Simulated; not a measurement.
**AlGaN2 (P3m1): H_N, q = +2**

Wanted: the geometry of H_N at charge +2 in AlGaN2 (P3m1), and the states that it brings. We take a cell of 72 host atoms with 1 N taken out and 1 H put in.

Method: plane-wave PAW DFT, PBEsol; relaxation and single points of a defect supercell at fixed charge in a uniform background.

## (1) Set-up

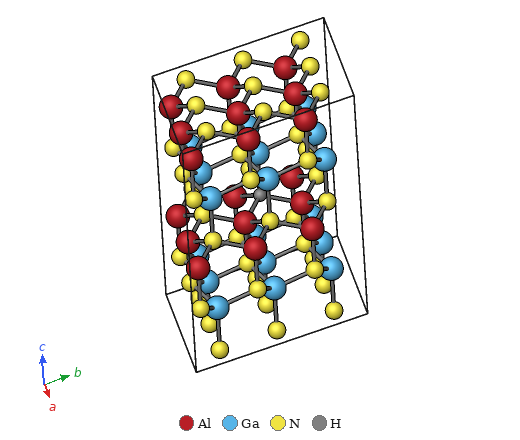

Start, viewed slightly off an axis; aluminium red, gallium blue, nitrogen yellow, hydrogen grey. Some periodic images of atoms are drawn too.

The cell holds 72 atoms: 18 Al, 18 Ga, 35 N and 1 H. Cell: a = 9.440 Å, b = 9.440 Å, c = 10.193 Å, α = 90.0°, β = 90.0°, γ = 120.0°. It derives from AlGaN2 (space group P3m1). Nearest the centre at fractional (0.556, 0.444, 0.556): H39 at 0.00 Å, Al57 at 1.91 Å, Al33 at 1.91 Å, Al65 at 1.91 Å, Ga38 at 1.96 Å, N60 at 3.07 Å, N36 at 3.07 Å, N68 at 3.07 Å. The cell carries charge +2.

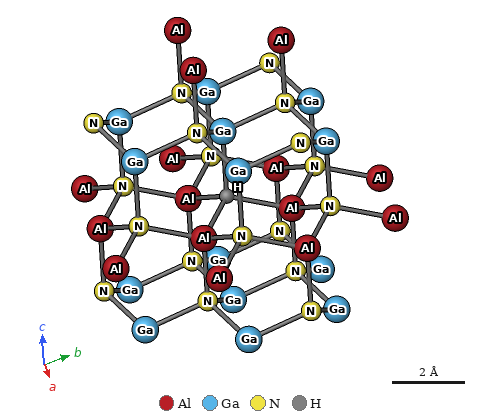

The atoms within 5 Å of the centre.

As a file:

```xyz
72
Lattice="9.4401 0.0000 0.0000 -4.7200 8.1753 0.0000 0.0000 0.0000 10.1926" Properties=species:S:1:pos:R:3 pbc="T T T"
Al    0.0000    0.0000    5.0939
Ga    1.5733    0.9084    2.5339
N     1.5733    0.9084    0.5736
N     0.0000    0.0000    3.1959
Al    0.0000    0.0000   10.1902
Ga    1.5733    0.9084    7.6302
N     1.5733    0.9084    5.6700
N     0.0000    0.0000    8.2923
Al   -1.5733    2.7251    5.0939
Ga    0.0000    3.6335    2.5339
N     0.0000    3.6335    0.5736
N    -1.5733    2.7251    3.1959
Al   -1.5733    2.7251   10.1902
Ga    0.0000    3.6335    7.6302
N     0.0000    3.6335    5.6700
N    -1.5733    2.7251    8.2923
Al   -3.1467    5.4502    5.0939
Ga   -1.5733    6.3586    2.5339
N    -1.5733    6.3586    0.5736
N    -3.1467    5.4502    3.1959
Al   -3.1467    5.4502   10.1902
Ga   -1.5733    6.3586    7.6302
N    -1.5733    6.3586    5.6700
N    -3.1467    5.4502    8.2923
Al    3.1467    0.0000    5.0939
Ga    4.7200    0.9084    2.5339
N     4.7200    0.9084    0.5736
N     3.1467    0.0000    3.1959
Al    3.1467    0.0000   10.1902
Ga    4.7200    0.9084    7.6302
N     4.7200    0.9084    5.6700
N     3.1467    0.0000    8.2923
Al    1.5733    2.7251    5.0939
Ga    3.1467    3.6335    2.5339
N     3.1467    3.6335    0.5736
N     1.5733    2.7251    3.1959
Al    1.5733    2.7251   10.1902
Ga    3.1467    3.6335    7.6302
H     3.1467    3.6335    5.6700
N     1.5733    2.7251    8.2923
Al    0.0000    5.4502    5.0939
Ga    1.5733    6.3586    2.5339
N     1.5733    6.3586    0.5736
N     0.0000    5.4502    3.1959
Al    0.0000    5.4502   10.1902
Ga    1.5733    6.3586    7.6302
N     1.5733    6.3586    5.6700
N     0.0000    5.4502    8.2923
Al    6.2934    0.0000    5.0939
Ga    7.8667    0.9084    2.5339
N     7.8667    0.9084    0.5736
N     6.2934    0.0000    3.1959
Al    6.2934    0.0000   10.1902
Ga    7.8667    0.9084    7.6302
N     7.8667    0.9084    5.6700
N     6.2934    0.0000    8.2923
Al    4.7200    2.7251    5.0939
Ga    6.2934    3.6335    2.5339
N     6.2934    3.6335    0.5736
N     4.7200    2.7251    3.1959
Al    4.7200    2.7251   10.1902
Ga    6.2934    3.6335    7.6302
N     6.2934    3.6335    5.6700
N     4.7200    2.7251    8.2923
Al    3.1467    5.4502    5.0939
Ga    4.7200    6.3586    2.5339
N     4.7200    6.3586    0.5736
N     3.1467    5.4502    3.1959
Al    3.1467    5.4502   10.1902
Ga    4.7200    6.3586    7.6302
N     4.7200    6.3586    5.6700
N     3.1467    5.4502    8.2923
```

Screening for the image-charge correction: ε∞ = (5.11, 5.11, 5.28), ε0 = (9.11, 9.11, 10.27), from a response run on this crystal (DFPT, PBEsol) at that run's own cell.

The cell's shortest repeat is 9.4 Å.

## (2) Relaxation, PBEsol

Each atom starts 0.05 Å or so off its site in a random direction: a symmetric start keeps its symmetry, and would miss off-centre moves and Jahn–Teller distortions. Forces are taken at one point at (¼, ¼, ¼). The cell holds 2 electrons fewer than the neutral one, with a uniform background that keeps it neutral on the whole.

File qp2.relax/input.yaml:

```yaml
crystal:
  lattice:
    - [9.44005648, 0.0, 0.0]
    - [-4.72002824, 8.17532872, 0.0]
    - [0.0, 0.0, 10.19263602]
  atoms:
    - { symbol: Al, position: [0.0, 0.0, 0.49976451] }
    - { symbol: Ga, position: [0.22222222, 0.11111111, 0.24860215] }
    - { symbol: "N", position: [0.22222222, 0.11111111, 0.05627952] }
    - { symbol: "N", position: [0.0, 0.0, 0.31355382] }
    - { symbol: Al, position: [0.0, 0.0, 0.99976451] }
    - { symbol: Ga, position: [0.22222222, 0.11111111, 0.74860215] }
    - { symbol: "N", position: [0.22222222, 0.11111111, 0.55627952] }
    - { symbol: "N", position: [0.0, 0.0, 0.81355382] }
    - { symbol: Al, position: [0.0, 0.33333333, 0.49976451] }
    - { symbol: Ga, position: [0.22222222, 0.44444444, 0.24860215] }
    - { symbol: "N", position: [0.22222222, 0.44444444, 0.05627952] }
    - { symbol: "N", position: [0.0, 0.33333333, 0.31355382] }
    - { symbol: Al, position: [0.0, 0.33333333, 0.99976451] }
    - { symbol: Ga, position: [0.22222222, 0.44444444, 0.74860215] }
    - { symbol: "N", position: [0.22222222, 0.44444444, 0.55627952] }
    - { symbol: "N", position: [0.0, 0.33333333, 0.81355382] }
    - { symbol: Al, position: [0.0, 0.66666667, 0.49976451] }
    - { symbol: Ga, position: [0.22222222, 0.77777778, 0.24860215] }
    - { symbol: "N", position: [0.22222222, 0.77777778, 0.05627952] }
    - { symbol: "N", position: [0.0, 0.66666667, 0.31355382] }
    - { symbol: Al, position: [0.0, 0.66666667, 0.99976451] }
    - { symbol: Ga, position: [0.22222222, 0.77777778, 0.74860215] }
    - { symbol: "N", position: [0.22222222, 0.77777778, 0.55627952] }
    - { symbol: "N", position: [0.0, 0.66666667, 0.81355382] }
    - { symbol: Al, position: [0.33333333, 0.0, 0.49976451] }
    - { symbol: Ga, position: [0.55555556, 0.11111111, 0.24860215] }
    - { symbol: "N", position: [0.55555556, 0.11111111, 0.05627952] }
    - { symbol: "N", position: [0.33333333, 0.0, 0.31355382] }
    - { symbol: Al, position: [0.33333333, 0.0, 0.99976451] }
    - { symbol: Ga, position: [0.55555556, 0.11111111, 0.74860215] }
    - { symbol: "N", position: [0.55555556, 0.11111111, 0.55627952] }
    - { symbol: "N", position: [0.33333333, 0.0, 0.81355382] }
    - { symbol: Al, position: [0.33333333, 0.33333333, 0.49976451] }
    - { symbol: Ga, position: [0.55555556, 0.44444444, 0.24860215] }
    - { symbol: "N", position: [0.55555556, 0.44444444, 0.05627952] }
    - { symbol: "N", position: [0.33333333, 0.33333333, 0.31355382] }
    - { symbol: Al, position: [0.33333333, 0.33333333, 0.99976451] }
    - { symbol: Ga, position: [0.55555556, 0.44444444, 0.74860215] }
    - { symbol: H, position: [0.55555556, 0.44444444, 0.55627952] }
    - { symbol: "N", position: [0.33333333, 0.33333333, 0.81355382] }
    - { symbol: Al, position: [0.33333333, 0.66666667, 0.49976451] }
    - { symbol: Ga, position: [0.55555556, 0.77777778, 0.24860215] }
    - { symbol: "N", position: [0.55555556, 0.77777778, 0.05627952] }
    - { symbol: "N", position: [0.33333333, 0.66666667, 0.31355382] }
    - { symbol: Al, position: [0.33333333, 0.66666667, 0.99976451] }
    - { symbol: Ga, position: [0.55555556, 0.77777778, 0.74860215] }
    - { symbol: "N", position: [0.55555556, 0.77777778, 0.55627952] }
    - { symbol: "N", position: [0.33333333, 0.66666667, 0.81355382] }
    - { symbol: Al, position: [0.66666667, 0.0, 0.49976451] }
    - { symbol: Ga, position: [0.88888889, 0.11111111, 0.24860215] }
    - { symbol: "N", position: [0.88888889, 0.11111111, 0.05627952] }
    - { symbol: "N", position: [0.66666667, 0.0, 0.31355382] }
    - { symbol: Al, position: [0.66666667, 0.0, 0.99976451] }
    - { symbol: Ga, position: [0.88888889, 0.11111111, 0.74860215] }
    - { symbol: "N", position: [0.88888889, 0.11111111, 0.55627952] }
    - { symbol: "N", position: [0.66666667, 0.0, 0.81355382] }
    - { symbol: Al, position: [0.66666667, 0.33333333, 0.49976451] }
    - { symbol: Ga, position: [0.88888889, 0.44444444, 0.24860215] }
    - { symbol: "N", position: [0.88888889, 0.44444444, 0.05627952] }
    - { symbol: "N", position: [0.66666667, 0.33333333, 0.31355382] }
    - { symbol: Al, position: [0.66666667, 0.33333333, 0.99976451] }
    - { symbol: Ga, position: [0.88888889, 0.44444444, 0.74860215] }
    - { symbol: "N", position: [0.88888889, 0.44444444, 0.55627952] }
    - { symbol: "N", position: [0.66666667, 0.33333333, 0.81355382] }
    - { symbol: Al, position: [0.66666667, 0.66666667, 0.49976451] }
    - { symbol: Ga, position: [0.88888889, 0.77777778, 0.24860215] }
    - { symbol: "N", position: [0.88888889, 0.77777778, 0.05627952] }
    - { symbol: "N", position: [0.66666667, 0.66666667, 0.31355382] }
    - { symbol: Al, position: [0.66666667, 0.66666667, 0.99976451] }
    - { symbol: Ga, position: [0.88888889, 0.77777778, 0.74860215] }
    - { symbol: "N", position: [0.88888889, 0.77777778, 0.55627952] }
    - { symbol: "N", position: [0.66666667, 0.66666667, 0.81355382] }
  host:
    repeats: [3, 3, 2]
    atoms:
      - { symbol: Al, position: [0.0, 0.0, 0.99952902] }
      - { symbol: Ga, position: [0.66666667, 0.33333333, 0.4972043] }
      - { symbol: "N", position: [0.66666667, 0.33333333, 0.11255905] }
      - { symbol: "N", position: [0.0, 0.0, 0.62710764] }
total_charge: 2
basis:
  ecutwfc: 420
  xc_grid: 2
hamiltonian:
  xc: pbesol
kpoints:
  mp_grid: { grid: [1, 1, 1], shift: [0.25, 0.25, 0.25] }
scf:
  occupations: { method: fixed }
  max_iter: 60
output:
  forces: true
  charged_corrections:
    epsilon: [5.11, 5.11, 5.28]
    static_epsilon: [9.11, 9.11, 10.27]
    defect_position: [0.555556, 0.444444, 0.55628]
relax:
  f_tol: 0.02
  max_steps: 80
  random_displacement: { amplitude: 0.05, seed: 7235 }
checkpoint:
  write: "../qp2.relax.run"
  compress: false
  write_wavefunctions: true
  write_every: 100000
```

The run is started by

```sh
$ dft run input.yaml --threads 4 --pin off --max-ram 7536MiB --backend cpu --events-out ev --progress --plain --runs-dir out
```

Numbers of over 12 decimals in the logs are rounded to 6 here.

The program printed:

```text
[... repeated set-up lines and file paths are left out, and long positions are rounded to six places ...]
Engine: dft, aarch64-unknown-linux-gnu
Pseudopotentials: kind: paw
Pseudopotential: Al, paw, valence charge 3, recommended cutoff 420 eV (normal), Al.paw
Pseudopotential: Ga, paw, valence charge 13, recommended cutoff 420 eV (normal), Ga.paw
Pseudopotential: N, paw, valence charge 5, recommended cutoff 420 eV (normal), N.paw
Pseudopotential: H, paw, valence charge 1, recommended cutoff 420 eV (normal), H.paw
Functional definition: PBEsol
  exchange = pbesol_x
  correlation = pbesol_c
Crystal: 72 atoms, lattice volume = 786.622 Å³
Basis set: ecut = 420 eV, 15335 PW (Γ), exchange–correlation on 128×128×144 points (8 copies of the dense FFT grid, shifted against one another)
Bands: 303, of which v1, the nominal top of the filled ones, is band 231 counted from 1 (230 counted from 0)
Symmetry: 1 space group operations
k-points: 1
Non-local potential: Al, projectors of the file, l = 0: 2, l = 1: 2, l = 2: 1
Non-local potential: Ga, projectors of the file, l = 0: 2, l = 1: 2, l = 2: 3, l = 3: 1
Non-local potential: N, projectors of the file, l = 0: 2, l = 1: 2, l = 2: 1
Non-local potential: H, projectors of the file, l = 0: 2, l = 1: 1
PAW form: soft (Blöchl's): semilocal exchange-correlation on the pseudo side does not see the compensation charge
PAW frozen core: Al, regenerated for the run's functional, and the local potential with it (the file was generated under x = pbe(κ = 0.804, μ = 0.219515), c = pbe(β = 0.066725))
PAW frozen core: Ga, regenerated for the run's functional, and the local potential with it (the file was generated under x = pbe(κ = 0.804, μ = 0.219515), c = pbe(β = 0.066725))
PAW frozen core: N, regenerated for the run's functional, and the local potential with it (the file was generated under x = pbe(κ = 0.804, μ = 0.219515), c = pbe(β = 0.066725))
PAW one-centre angular grid: Al, 110 points (default); XC on 64 Gauss nodes
PAW one-centre angular grid: Ga, 590 points (default); XC on 64 Gauss nodes
PAW one-centre angular grid: N, 110 points (default); XC on 64 Gauss nodes
PAW one-centre angular grid: H, 110 points (default); XC on 64 Gauss nodes
Initial density: superposition of atomic densities (neutral atoms scaled as one to the charged cell's electrons: chi_scale 0, normalization atom), corrected by the library's trained network
Initial wavefunctions: pseudopotential atomic-orbital guess
Functional: x = pbesol(κ = 0.804, μ = 0.123457), c = pbesol(β = 0.046)
SCF iter   1: F=—  HF=-90170.349052 eV  |F-HF|=—  |Δ(HF+E_count)|=         —  Δρ=1.61e-2  dr2=4.16e0  ethr=1.77e-3  ⟨swp⟩=5.0  Hψ=999  notcnv=0  defer=70
preconditioner: auto → Resta (q_TF=auto, 2.497 Å⁻¹)  ε∞=4.3  [insulator: Δε(μ)=2.571 eV  Ē_g=15.761 eV  n_scr=212 (ndim 8)  ℏωp=28.5 eV  f_vac=0.000  ε∞_Penn≈4.3]
SCF iter   2: F=—  HF=-90169.220738 eV  |F-HF|=—  |Δ(HF+E_count)|=    1.13e0  Δρ=5.39e-3  dr2=7.88e-1  ethr=9.01e-4  ⟨swp⟩=4.0  Hψ=523  notcnv=0  defer=70
SCF iter   3: F=—  HF=-90168.955261 eV  |F-HF|=—  |Δ(HF+E_count)|=   2.65e-1  Δρ=3.14e-3  dr2=1.23e-1  ethr=1.71e-4  ⟨swp⟩=3.0  Hψ=506  notcnv=0  defer=70
SCF iter   4: F=—  HF=-90168.913252 eV  |F-HF|=—  |Δ(HF+E_count)|=   4.20e-2  Δρ=1.32e-3  dr2=1.45e-2  ethr=2.65e-5  ⟨swp⟩=3.0  Hψ=527  notcnv=0  defer=70
SCF iter   5: F=—  HF=-90168.911650 eV  |F-HF|=—  |Δ(HF+E_count)|=   1.60e-3  Δρ=5.07e-4  dr2=2.18e-3  ethr=3.13e-6  ⟨swp⟩=2.0  Hψ=468  notcnv=0  defer=70
SCF iter   6: F=—  HF=-90168.910438 eV  |F-HF|=—  |Δ(HF+E_count)|=   1.21e-3  Δρ=1.40e-4  dr2=1.90e-4  ethr=4.72e-7  ⟨swp⟩=2.0  Hψ=468  notcnv=0  defer=70
SCF iter   7: F=—  HF=-90168.910422 eV  |F-HF|=—  |Δ(HF+E_count)|=   1.55e-5  Δρ=6.74e-5  dr2=3.69e-5  ethr=4.10e-8  ⟨swp⟩=2.0  Hψ=466  notcnv=0  defer=70
SCF iter   8: F=-90168.910416 eV  HF=-90168.910419 eV  |F-HF|=2.86e-6  |Δ(HF+E_count)|=   3.60e-6  Δρ=2.84e-5  dr2=6.42e-6  ethr=2.16e-9  ⟨swp⟩=4.0  Hψ=999  notcnv=0
SCF 1 converged in 8 iterations: F = -90168.910416 eV  dr2 = 6.42e-6
  greatest PAW one-centre occupation: 0.996 electrons in one spin orbital (limit 2), on the Ga atom at site 37 (counted from 0), in its partial waves of l = 2
relax step   1: F+E_penalty+E_count = -90168.91041568 eV  Δ(F+E_penalty+E_count) = +0.000e0 eV  max|allowed force component| = 3.344e0 eV/Å  Δτ_max = 0.0000 Å  (8 SCF iters, dr2 threshold 1.00e-5 eV, accepted)
[... the SCF cycles and remarks between the steps are left out from here to the last step ...]
relax step   2: F+E_penalty+E_count = -90171.54441770 eV  Δ(F+E_penalty+E_count) = -2.634e0 eV  max|allowed force component| = 1.484e0 eV/Å  Δτ_max = 0.1961 Å  (7 SCF iters, dr2 threshold 1.00e-4 eV, accepted)
relax step   3: F+E_penalty+E_count = -90172.22839453 eV  Δ(F+E_penalty+E_count) = -6.840e-1 eV  max|allowed force component| = 3.916e-1 eV/Å  Δτ_max = 0.1013 Å  (6 SCF iters, dr2 threshold 1.00e-4 eV, accepted)
relax step   4: F+E_penalty+E_count = -90172.27861916 eV  Δ(F+E_penalty+E_count) = -5.022e-2 eV  max|allowed force component| = 1.626e-1 eV/Å  Δτ_max = 0.1044 Å  (5 SCF iters, dr2 threshold 1.07e-5 eV, accepted)
relax step   5: F+E_penalty+E_count = -90172.27130909 eV  Δ(F+E_penalty+E_count) = +7.310e-3 eV  max|allowed force component| = 2.090e-1 eV/Å  Δτ_max = 0.0717 Å  (6 SCF iters, dr2 threshold 1.84e-6 eV, rejected (line search))
relax step   6: F+E_penalty+E_count = -90172.28725104 eV  Δ(F+E_penalty+E_count) = -8.632e-3 eV  max|allowed force component| = 1.042e-1 eV/Å  Δτ_max = 0.0346 Å  (7 SCF iters, accepted)
relax step   7: F+E_penalty+E_count = -90172.29122930 eV  Δ(F+E_penalty+E_count) = -3.978e-3 eV  max|allowed force component| = 1.581e-2 eV/Å  Δτ_max = 0.0295 Å  (5 SCF iters, dr2 threshold 1.87e-6 eV, accepted)
iter 1 solved again at ethr=2.46e-10 eV; its pass at ethr=3.10e-3 eV (dr2=1.14e-6 eV) is discarded
SCF iter   1: F=—  HF=-90172.292278 eV  |F-HF|=—  |Δ(HF+E_count)|=         —  Δρ=1.12e-5  dr2=1.14e-6  ethr=2.46e-10  ⟨swp⟩=1.0  Hψ=685  notcnv=0  defer=68
SCF iter   2: F=—  HF=-90172.291230 eV  |F-HF|=—  |Δ(HF+E_count)|=   1.05e-3  Δρ=5.26e-6  dr2=2.55e-7  ethr=2.46e-10  ⟨swp⟩=2.0  Hψ=466  notcnv=0  defer=68
SCF iter   3: F=-90172.291230 eV  HF=-90172.291230 eV  |F-HF|=1.99e-8  |Δ(HF+E_count)|=   9.08e-9  Δρ=2.97e-6  dr2=9.01e-8  ethr=2.16e-11  ⟨swp⟩=3.0  Hψ=769  notcnv=0
SCF 8 converged in 3 iterations: F = -90172.291230 eV  dr2 = 9.01e-8
relax step   8: F+E_penalty+E_count = -90172.29122989 eV  Δ(F+E_penalty+E_count) = -5.947e-7 eV  max|allowed force component| = 1.593e-2 eV/Å  Δτ_max = 0.0000 Å  (3 SCF iters, accepted)
NSCF: frozen V_eff on 1 k-points
the band table was solved once a step of the walk had ended and its energy, with any forces and stress, was formed, with the checks that follow a solve (1352 applications of the Hamiltonian). They found nothing against the state; [...]
SCF converged after 3 iterations
Free energy (F): -90172.291230 eV
Harris-Foulkes:  -90172.291230 eV  (|F-HF|=1.99e-8)
Internal energy: -90172.291230 eV  (E = F + TS)
E sigma→0 (E₀):  -90172.291230 eV
Fermi energy:    8.059354 eV
--- Per-component energies (eV) ---
  E_band       = -67.668209
  E_kinetic    = 7145.981206
  E_local      = -46544.077153  (includes V_loc(G=0)·N_el)
  E_nonlocal   = 9512.259222
  E_hartree    = 21167.492537
  E_xc         = -4040.163828
  E_vxc        = -4253.520391  (∫ρ·V_xc dr)
  E_paw        = -47640.436539  (= ΣΔE_a)
  E_vpaw       = -8263.296726  (= ΣTr[D̂ρ^β])
  E_aug_tail   = 0.001057  (compensation charges beyond the density's cutoff)
  E_ewald      = -29790.209294
  E_core_change = 16.861562  (= ΣΔE_core)
  E_smearing   = -0.000000  (= −TS)
  E_closure    = 0.000000  (closes the sum)
  E_deformation_potential = 35.032901  (in the stress; not in F)
  Σ components = -90172.291230   (vs F -90172.291230, Δ=0.00e0)
--- Forces (eV/Å), atoms counted from 1 ---
  atom   1  Al    -0.01194910     0.00742198    -0.00258463
  atom   2  Ga     0.00142882     0.00209295     0.00486530
  [... 4 atoms left out ...]
  atom   7  N      0.00725223    -0.00041451    -0.00251983
  [... 25 atoms left out ...]
  atom  33  Al    -0.01418802    -0.00185941    -0.00918431
  atom  34  Ga     0.00539941     0.00093681    -0.00478796
  [... 1 atom left out ...]
  atom  36  N      0.01167883     0.00501782     0.00611971
  [... 1 atom left out ...]
  atom  38  Ga    -0.00087958    -0.00216633     0.00527200
  atom  39  H      0.00187732    -0.00563847    -0.01493289
  [... 17 atoms left out ...]
  atom  57  Al    -0.01447848     0.00498114     0.00105235
  [... 2 atoms left out ...]
  atom  60  N     -0.00343068    -0.00046392    -0.00363918
  [... 4 atoms left out ...]
  atom  65  Al    -0.00659966     0.01020898    -0.00330518
  [... 2 atoms left out ...]
  atom  68  N     -0.00019094    -0.00541846    -0.00187877
  [... 4 atoms left out ...]
  max |Σ_I F_I| component: 4.20e-4 eV/Å
--- Charged-cell corrections in eV (Makov–Payne, q = +2.000 e, ε = [9.110, 9.110, 10.270]) ---
  F (periodic)     = -90172.291230  (uncorrected; the corrections below are reported, never added to it)
  E_corr1          = +0.938709  (monopole, q²α_M/2ε̄L, of the cell on which ε is isotropic)
  F Makov-Payne    = -90171.352521  (F + E_corr1; no measured alignment; for a localised charge, not one spread in a band: unchecked)
  no potential alignment in this run, which stands beside a crystal: run the host's input off dft write-host-input, and read the two finished runs by dft place-levels (neither reads a slab, a wire or a sheet, whose cell leaves a vacuum)
--- Band table (eV) ---
  k-point 0: bands = ["-7.1174", "-6.9264", "-6.8234", "-6.7888", [... 295 left out ...] "17.4650", "17.5635", "17.6123", "17.6459"]
--- Relaxed structure (8 steps of the walk, 7 accepted, 0 SCFs on fresh bases) ---
  F+E_penalty+E_count = -90172.29122989 eV   max|allowed force component| = 1.593e-2 eV/Å
  atoms:
    - { symbol: Al, position: [0.000252, -0.000182, 0.499237] }
    - { symbol: Ga, position: [0.221177, 0.108544, 0.246603] }
    [... 4 atoms left out ...]
    - { symbol: N, position: [0.223225, 0.110724, 0.556442] }
    [... 25 atoms left out ...]
    - { symbol: Al, position: [0.310259, 0.321229, 0.492225] }
    - { symbol: Ga, position: [0.555485, 0.444356, 0.245821] }
    [... 1 atom left out ...]
    - { symbol: N, position: [0.334357, 0.333729, 0.312020] }
    [... 1 atom left out ...]
    - { symbol: Ga, position: [0.555592, 0.444531, 0.781170] }
    - { symbol: H, position: [0.556622, 0.443880, 0.547988] }
    [... 17 atoms left out ...]
    - { symbol: Al, position: [0.678406, 0.321790, 0.492052] }
    [... 2 atoms left out ...]
    - { symbol: N, position: [0.666202, 0.333835, 0.311857] }
    [... 4 atoms left out ...]
    - { symbol: Al, position: [0.678896, 0.689824, 0.492239] }
    [... 2 atoms left out ...]
    - { symbol: N, position: [0.666252, 0.665455, 0.312104] }
    [... 4 atoms left out ...]
```

Wall time 79 s (4 threads of Arm Neoverse V2, shared host); peak memory 1.6 GiB.

(Part 1 of 2 ends here.)

[Logs are printed without paths, hosts, clocks, repeated set-up lines and the standing remarks that a program may print on its own settings, such as how far it seeks lower states.]

[Hosts, paths, dates, database ids (printed as entryN), source tags and the programs' standing remarks are cut or masked in the printed files.]

[A defect's name tells the site on which it was built; relaxed atoms can leave that site.]

[For some hosts the program warned that the k-mesh of the response run may be too coarse for force constants and the static dielectric constant; such warnings are not shown here.]
